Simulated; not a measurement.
# Band structures of WS₂ and WSe₂

WS₂ and WSe₂ in single layers of one structure, both calculated with the r²SCAN functional. They differ in one element alone, S and Se, which stand in one column of the periodic table. Each panel has its zero at its own valence-band top.

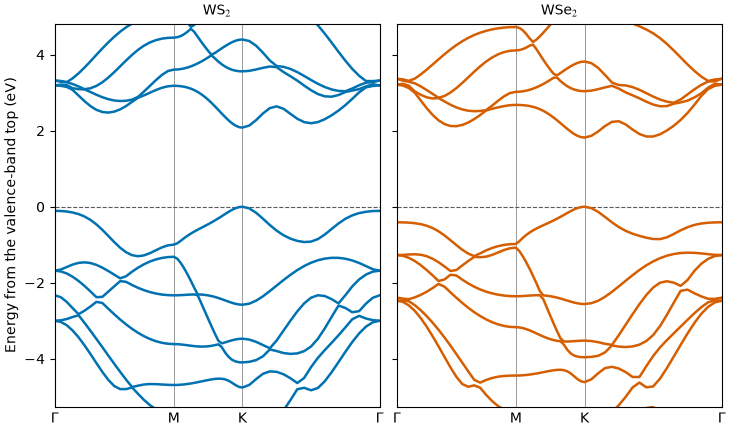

```
compound  a (Å)  gap on the path (eV)    kind  valence top  conduction bottom
     WS₂   3.14                  2.08  direct            K                  K
    WSe₂   3.27                  1.82  direct            K                  K
```

From WS₂ to WSe₂ the gap falls, from 2.08 to 1.82 eV. Both gaps are direct on this path. Spin–orbit coupling is left out, which matters most for the heaviest of them.

Run times and hardware (SCF, optical response and bands, r2SCAN, 3 atoms, cutoff 500 eV, dense mesh 21×21×1), on shared hosts:

| formula | k-mesh | hardware | wall time |
| --- | --- | --- | --- |
| WS2 | 10×10×1 | 4 threads of Intel Xeon Platinum 8259CL at 2.50GHz (Skylake/Cascade Lake) | 47 s |
| WSe2 | 9×9×1 | 4 threads of AMD EPYC (Zen 3) | 2.3 min |
